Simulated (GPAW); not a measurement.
# Local fields in the response of GaP

GaP (space group F4̄3m, No. 216), a = 5.451 Å. The run used PBE in GPAW, in the random-phase approximation with local fields, on a mesh of 18 × 18 × 18 k-points, with Lorentzian lines of 0.24 eV full width, widened afterwards by a Gaussian of 0.27 eV to dampen the ripples of the k-mesh.

The dashed curve comes from the same bands and matrix elements, but takes the inner field as uniform.

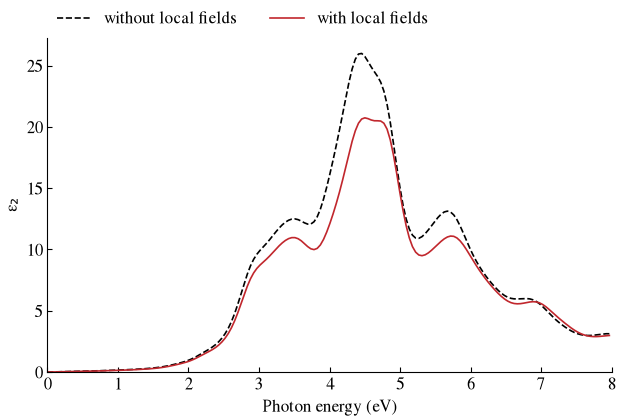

Local fields take the electrons' dielectric constant ε∞ from 10.52 to 9.35, a change of −11.0 %. Over the range shown they shrink the area under ε₂ by 13 %. The tallest peak of ε₂ stays near 4.5 eV while its height goes from 26.0 to 20.7.

Weak waves in the curves can still stem from the k-mesh. The attraction between electron and hole is left out; it would move strength to lower energies. The smallest gap of all, 1.62 eV on the mesh, is indirect; the weak absorption that sets in there needs phonons and is missing here. PBE as a rule gives too small gaps, so direct absorption probably starts at a higher energy in the real crystal.

Values given without a source come from calculations.

Measured cost of this study's runs, whether or not they are used above (GPAW, PBE, GaP, 2 atoms, cutoff 550 eV), all on 1 thread of Arm Neoverse V1, shared host:

| run | k-mesh | local-field cutoff | wall time |
| --- | --- | --- | --- |
| SCF | 8×8×8 | – | 7 s |
| states at fixed density | 18×18×18 | – | 2.5 min |
| dielectric function | 18×18×18 | 70 eV | 19 s |

Each time is that of one step. Some steps read the files of earlier runs, which need not all be listed here.
